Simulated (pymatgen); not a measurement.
# What a change of the lattice constants does to the lines of BaMn₂Bi₂

BaMn₂Bi₂ in the tetragonal space group I4/mmm, a = 4.493 Å and c = 14.556 Å (computed by DFT). Kinematic patterns for Cu Kα₁ radiation (1.5406 Å), computed for this cell and for copies with all axes scaled by −1.0 % and +2.0 %.

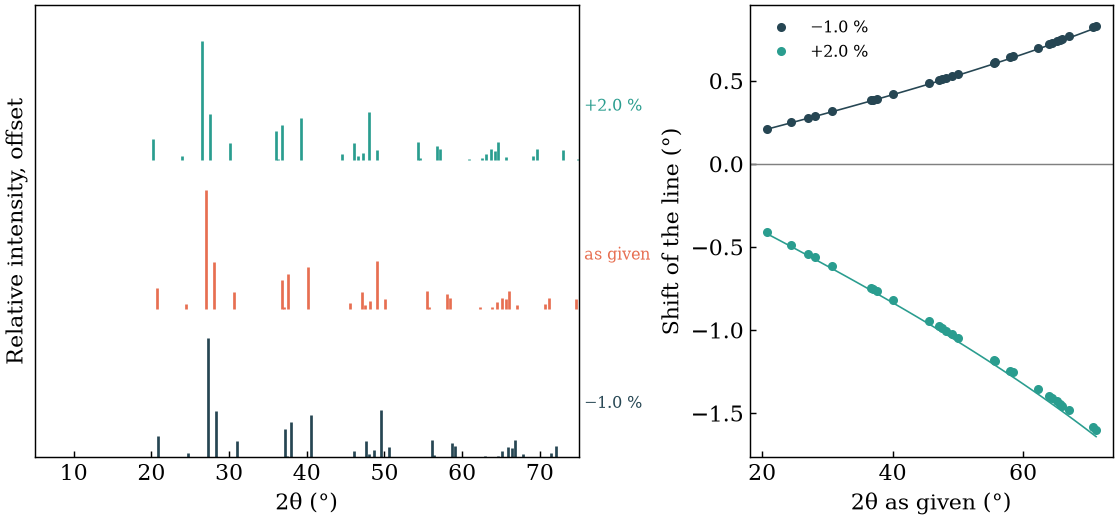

When every axis grows by 2.0 %, (101) at 20.67° moves by −0.41° and (314) at 71.19° by −1.60°. Differentiating Bragg's law gives Δ(2θ) = −2 tan θ · Δd/d (the curves on the right), so the same strain shifts lines at high angles most. That's why lattice constants are best taken from them.

Run times and hardware (pymatgen, X-ray powder pattern, BaMn2Bi2): 3 runs, 1.5 s each, on 1 thread of Arm Neoverse V1, shared host.
